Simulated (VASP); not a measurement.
# Density of states of YRh

YRh (space group Pm3̄m, No. 221), with a = 3.407 Å. Computed with PBEsol in VASP (10 × 10 × 10 k-points). Zero is the Fermi level.

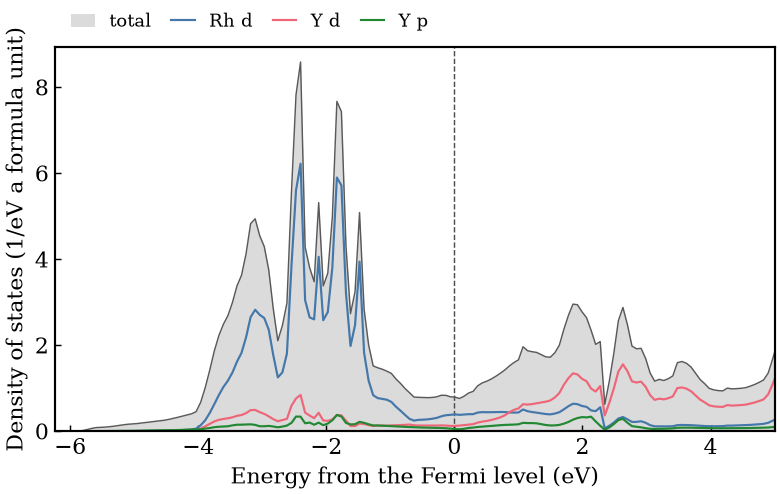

At the Fermi level there are 0.79 states per eV and formula unit. From about −5.7 eV up to zero the filled states follow one another without a break and hold 12 electrons a formula unit; taken together they are mostly Rh d (about 60 %). The run's other 14 electrons a formula unit lie deeper. Shares are parts of the total, and like the curves by orbital they count only what lies inside spheres round the atoms. The run leaves out spin–orbit coupling, which splits some of these states by up to a few tenths of an eV.

Run time: 23 s on 2 MPI ranks of AMD EPYC 7R43 (Zen 3), shared host (VASP, SCF and DOS, PBEsol, YRh, 2 atoms, k-mesh 10×10×10, cutoff 400 eV).
